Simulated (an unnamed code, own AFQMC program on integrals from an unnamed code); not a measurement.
# AlGeH (triplet): AFQMC on the coupled-cluster ladder at angle Al2–Ge1–H3 = 125.3°, cc-pVDZ, part 2 of 2

unnamed code, Gaussian basis, and an in-house AFQMC program on its integrals; all values are calculated; cc-pVDZ, frozen cores. Earlier steps stand in the parts before.

**9. CCSDT(Q) on UHF**

Input file in.yaml:

```yaml
crystal:
  periodic: [false, false, false]
  atoms:
    - {symbol: Ge, position_ang: [0.000000, 0.370556, 0.530297]}
    - {symbol: Al, position_ang: [0.000000, -1.074566, -1.446524]}
    - {symbol: H, position_ang: [0.000000, 2.059871, 0.504701]}
basis:
  gaussian: {orbitals: cc-pVDZ}
magnetization: {spin_polarized: true, initial_magnetization: 2}
correlation: {method: ccsdt_q, electrons: outside_noble_gas}
```

On the command line:

```
> dft run in.yaml --threads 1 --pin off --events-out ev --progress --plain --max-ram 1382MiB
```

The program printed (excerpt; [...] marks lines left out):

```text
Functional definition: HF
  name "HF"
  cite "Fock, Z. Phys. 61, 126 (1930) doi:10.1007/BF01340294"
  parent pbe
[...]
958 factors; integrals over basis functions are off by at most 1.4e-7 eV
[...]
mean field -63070.14843037 eV, -2317.7852043339 hartree, gradient 1.7e-6 eV, S^2 2.222470; 9 other end points of the search recorded, 0 dependent functions left out
determinant -63070.14843037 eV, -2317.7852043339 hartree, with singles and doubles -63073.94147031 eV, -2317.9245959809 hartree
determinant -63068.27027312 eV, -2317.7161833281 hartree, with singles and doubles -63071.89854941 eV, -2317.8495200226 hartree
determinant -63068.11580865 eV, -2317.7105068635 hartree, with singles and doubles -63071.91595463 eV, -2317.8501596525 hartree
determinant -63068.08610387 eV, -2317.7094152332 hartree, with singles and doubles -63071.84992143 eV, -2317.8477329771 hartree
determinant -63067.90151587 eV, -2317.7026317493 hartree, with singles and doubles -63071.11571081 eV, -2317.8207512346 hartree
determinant -63067.74306726 eV, -2317.6968088702 hartree, with singles and doubles -63071.48873327 eV, -2317.8344595572 hartree
19 core orbitals not correlated: weight in the atoms' cores, before any rotation towards them, 1.000 or more for the frozen orbitals, at most 0.000 for the correlated occupied ones
reference -63070.14843037 eV, -2317.7852043339 hartree; 5, 3 occupied and 26, 28 virtual orbitals, 958 factors
second order -2.78467794 eV of doubles, -0.00000000 eV of singles
cycle   1  -3.36607776 eV  change   -5.8e-1 eV  update   9.6e-2
[...]
cycle  22  -3.99107341 eV  change    1.1e-7 eV  update   8.5e-7
perturbative correction -0.01012554 eV, -0.0003721067 hartree
Total energy: -63074.14962932 eV, -2317.9322456833 hartree
```

It took 11 s on 1 thread of Intel Xeon Platinum 8488C (Sapphire Rapids), shared host.

From the report: ⟨S²⟩ of the determinant 2.222 (pure triplet: 2.00); correlation -4.0012 eV; T1 0.065; largest double amplitude 0.10.

**10. Phaseless AFQMC, CISD trial on UHF**

It reads the integrals that the CCSD(T) run on this determinant wrote.

On the command line:

```
> afqmc ham --method phaseless --trial cisd --walkers 60 --populations 1 --least-time 40 --time-step 0.005 --steps-per-block 50 --equilibration-blocks 28 --max-blocks 300 --target-error 0.00034 --factor-cut 1e-05 --start spin_pure --seed 9614 --release-times 0.24,0.51,0.99,1.62,2.4 --release-step 0.03 --release-every 4 --taylor-order 6
```

The program printed:

```text
orbitals 31  electrons 5 3  factors 233 of 555
reference energy -2317.78520268 Eh
CCSD correlation -0.13950823 Eh in 16 cycles, weight of the determinant in the CISD state 0.8195
energy of the start -2317.917831 Eh
 block  time / (1/Eh)  mean weight  energy / Eh
     1     0.250  0.9996  -2317.918827
     2     0.500  1.0008  -2317.920720
     3     0.750  0.9999  -2317.922726
     4     1.000  1.0002  -2317.922771
     5     1.250  1.0005  -2317.925321
     6     1.500  0.9996  -2317.925833
     7     1.750  1.0000  -2317.927688
     8     2.000  1.0004  -2317.929001
     9     2.250  1.0006  -2317.929928
    10     2.500  0.9990  -2317.928627
    13     3.250  0.9981  -2317.931528
    19     4.750  1.0006  -2317.930711
    25     6.250  0.9995  -2317.932328
    31     7.750  1.0005  -2317.929309
    37     9.250  0.9999  -2317.935109
    43    10.750  0.9998  -2317.929529
    49    12.250  0.9998  -2317.930743
    55    13.750  1.0003  -2317.930468
    61    15.250  0.9999  -2317.929289
    67    16.750  1.0007  -2317.927548
    73    18.250  1.0014  -2317.929803
    79    19.750  1.0004  -2317.930134
    85    21.250  1.0019  -2317.933340
    91    22.750  1.0001  -2317.928299
    97    24.250  1.0000  -2317.930359
   103    25.750  0.9999  -2317.933359
   109    27.250  1.0000  -2317.932933
   115    28.750  0.9980  -2317.932782
   121    30.250  0.9998  -2317.930420
   127    31.750  0.9893  -2317.930395
   133    33.250  0.9998  -2317.936295
   139    34.750  0.9991  -2317.927640
   145    36.250  0.9988  -2317.930595
   151    37.750  0.9999  -2317.933607
   157    39.250  0.9981  -2317.926804
   163    40.750  1.0008  -2317.930329
   169    42.250  0.9983  -2317.929356
   175    43.750  1.0006  -2317.931390
   181    45.250  0.9994  -2317.934231
   187    46.750  0.9977  -2317.919570
   193    48.250  1.0008  -2317.928754
   199    49.750  1.0011  -2317.930102
   205    51.250  0.9986  -2317.929846
   211    52.750  1.0004  -2317.933523
   217    54.250  0.9994  -2317.932561
   223    55.750  0.9971  -2317.927349
   229    57.250  0.9991  -2317.925515
   235    58.750  0.9986  -2317.930576
   241    60.250  0.9996  -2317.931305
   247    61.750  0.9996  -2317.938207
   253    63.250  1.0006  -2317.932070
   259    64.750  1.0007  -2317.929366
   265    66.250  1.0005  -2317.926881
blocks merged  error / Eh  count
     1  0.000201  240
     2  0.000255  120
     4  0.000301  60
     8  0.000332  30
    16  0.000371  15
released: time / (1/Eh)  energy / Eh  error  mean overlap
  0.24  -2317.931517  0.000330  0.9898
  0.51  -2317.931719  0.000264  0.9825
  0.99  -2317.931678  0.000322  0.9876
  1.62  -2317.931681  0.000373  1.0007
  2.40  -2317.932327  0.000468  0.9874
energy -2317.930989 +/- 0.000332 Eh
```

Hardware: 1 thread of Intel Xeon Platinum 8488C (Sapphire Rapids), shared host.

Energy -63074.1154 ± 0.0090 eV. Caveats: constraint bias not in the error.

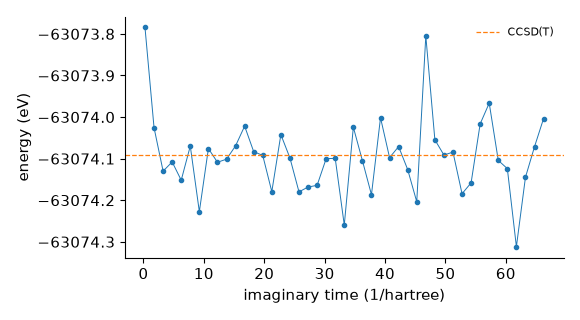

Block energies along the walk.

**11. Phaseless AFQMC, single-determinant trial on UHF**

It reads the integrals that the CCSD(T) run on this determinant wrote.

On the command line:

```
> afqmc ham --method phaseless --trial hf --walkers 120 --populations 1 --least-time 40 --time-step 0.005 --steps-per-block 20 --equilibration-blocks 112 --max-blocks 600 --target-error 0.00102 --factor-cut 1e-05 --start spin_pure --seed 4383 --taylor-order 6
```

The program printed:

```text
orbitals 31  electrons 5 3  factors 233 of 555
reference energy -2317.78520268 Eh
CCSD correlation -0.13950823 Eh in 16 cycles, weight of the determinant in the CISD state 0.8195
energy of the start -2317.788025 Eh
 block  time / (1/Eh)  mean weight  energy / Eh
     1     0.100  1.0004  -2317.805949
     2     0.200  1.0012  -2317.819024
     3     0.300  0.9998  -2317.830761
     4     0.400  1.0000  -2317.842155
     5     0.500  1.0000  -2317.852195
     6     0.600  1.0011  -2317.858576
     7     0.700  1.0006  -2317.864472
     8     0.800  1.0017  -2317.871685
     9     0.900  0.9995  -2317.880554
    10     1.000  1.0007  -2317.883820
    18     1.800  1.0008  -2317.906123
    35     3.500  1.0014  -2317.924839
    52     5.200  1.0002  -2317.919162
    69     6.900  0.9999  -2317.926683
    86     8.600  0.9996  -2317.920705
   103    10.300  1.0003  -2317.937811
   120    12.000  0.9996  -2317.915939
   137    13.700  1.0000  -2317.930783
   154    15.400  0.9998  -2317.948275
   171    17.100  1.0007  -2317.930848
   188    18.800  1.0006  -2317.939743
   205    20.500  1.0002  -2317.927831
   222    22.200  0.9997  -2317.926576
   239    23.900  0.9996  -2317.952527
   256    25.600  0.9997  -2317.926954
   273    27.300  0.9997  -2317.928263
   290    29.000  1.0002  -2317.924567
   307    30.700  1.0013  -2317.967327
   324    32.400  1.0010  -2317.927685
   341    34.100  0.9994  -2317.932882
   358    35.800  1.0000  -2317.915721
   375    37.500  0.9994  -2317.922177
   392    39.200  0.9992  -2317.910554
   409    40.900  1.0013  -2317.938859
   426    42.600  0.9996  -2317.932603
   443    44.300  1.0000  -2317.923162
   460    46.000  1.0005  -2317.931518
   477    47.700  0.9996  -2317.923177
   494    49.400  0.9990  -2317.922508
   511    51.100  0.9992  -2317.921503
   528    52.800  0.9969  -2317.939683
   545    54.500  0.9998  -2317.928762
   562    56.200  0.9996  -2317.918384
   579    57.900  1.0008  -2317.939585
   596    59.600  1.0005  -2317.916121
   613    61.300  1.0002  -2317.942036
   630    63.000  1.0005  -2317.941424
   647    64.700  0.9997  -2317.935664
   664    66.400  1.0002  -2317.927957
   681    68.100  1.0019  -2317.930554
   698    69.800  0.9997  -2317.941009
blocks merged  error / Eh  count
     1  0.000441  600
     2  0.000597  300
     4  0.000799  150
     8  0.001033  75
    16  0.001280  37
    32  0.001450  18
    64  0.001428  9
energy -2317.930431 +/- 0.001450 Eh
```

Energy -63074.1002 ± 0.0394 eV. Caveats: constraint bias not in the error.

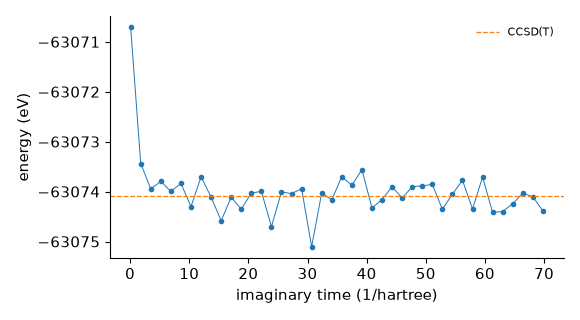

Block energies along the walk.

**12. Free-projection AFQMC, CISD trial on UHF**

It reads the integrals that the CCSD(T) run on this determinant wrote.

On the command line:

```
> afqmc ham --method free --trial cisd --walkers 60 --time-step 0.03 --max-blocks 80 --target-error 0.00034 --factor-cut 1e-05 --seed 7364 --times 0,0.3,0.6,1.2,1.8,2.4,3.6,4.8,6 --taylor-order 8
```

The program printed:

```text
orbitals 31  electrons 5 3  factors 233 of 555
reference energy -2317.78520268 Eh
CCSD correlation -0.13950823 Eh in 16 cycles, weight of the determinant in the CISD state 0.8195
repeat  energy at the last time / Eh  error
    10  -2317.933652  0.001017
    20  -2317.933707  0.000678
    30  -2317.933563  0.000556
    40  -2317.933666  0.000489
    50  -2317.933242  0.000522
    60  -2317.932892  0.000508
    70  -2317.933385  0.000514
    80  -2317.933272  0.000469
time / (1/Eh)  energy / Eh  error  mean overlap
  0.00  -2317.924639  0.000108  1.2206
  0.30  -2317.927211  0.000131  1.2164
  0.60  -2317.928838  0.000155  1.2138
  1.20  -2317.930340  0.000169  1.2152
  1.80  -2317.931121  0.000186  1.2081
  2.40  -2317.931141  0.000219  1.2323
  3.60  -2317.932091  0.000262  1.2472
  4.80  -2317.931913  0.000320  1.2598
  6.00  -2317.933272  0.000469  1.2236
energy -2317.933272 +/- 0.000469 Eh
```

Hardware: 1 thread of Intel Xeon Platinum 8488C (Sapphire Rapids), shared host.

Energy -63074.1775 ± 0.0128 eV. The run doesn't count as converged. Caveats: remainder of the start not in the error; start not forgotten; start is not spin pure.

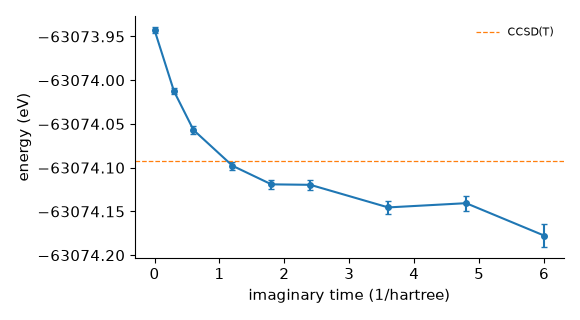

Energy against projection time, with error bars.

**13. All levels side by side**

On the UHF determinant, counted from CCSDT(Q) (a yardstick, not exact):

```
                                                             level  energy (eV)  from CCSDT(Q) (meV)  statistical error (meV)
                                                                HF  -63070.1484              +4001.2                                  
                                                               MP2  -63072.9330              +1216.6                                  
                                                              CCSD  -63073.9446               +205.0                                  
                                                           CCSD(T)  -63074.0920                +57.6                                  
                                                          CCSDT(Q)  -63074.1496                  0.0                                  
               Phaseless AFQMC, CISD trial, step 0.005, 60 walkers  -63074.1154                +34.2                      9.0
Phaseless AFQMC, single-determinant trial, step 0.005, 120 walkers  -63074.1002                +49.4                     39.4
```

The functionals' totals stand on their own zeros and serve differences with other points: PBE -63116.297 eV; r2SCAN -63127.391 eV; PBE0 -63118.293 eV; B3LYP -63130.379 eV; wB97M-V -63124.862 eV; B2PLYP -63113.801 eV.

**14. Outcome**

The summary covers parts 1 to 2.

| quantity | value |
| --- | --- |
| CCSD(T) on UHF from CCSDT(Q) | +57.6 meV |
| Phaseless AFQMC, CISD trial on UHF from CCSDT(Q) | +34.2 ± 9.0 meV |
| Phaseless AFQMC, single-determinant trial on UHF from CCSDT(Q) | +49.4 ± 39.4 meV |

**Reading.** On UHF the phaseless walk with the CISD trial lies +34.2 meV from CCSDT(Q), 4 times its error bar. Error bars are statistical and leave out the constraint, the time step and what remains of the start.
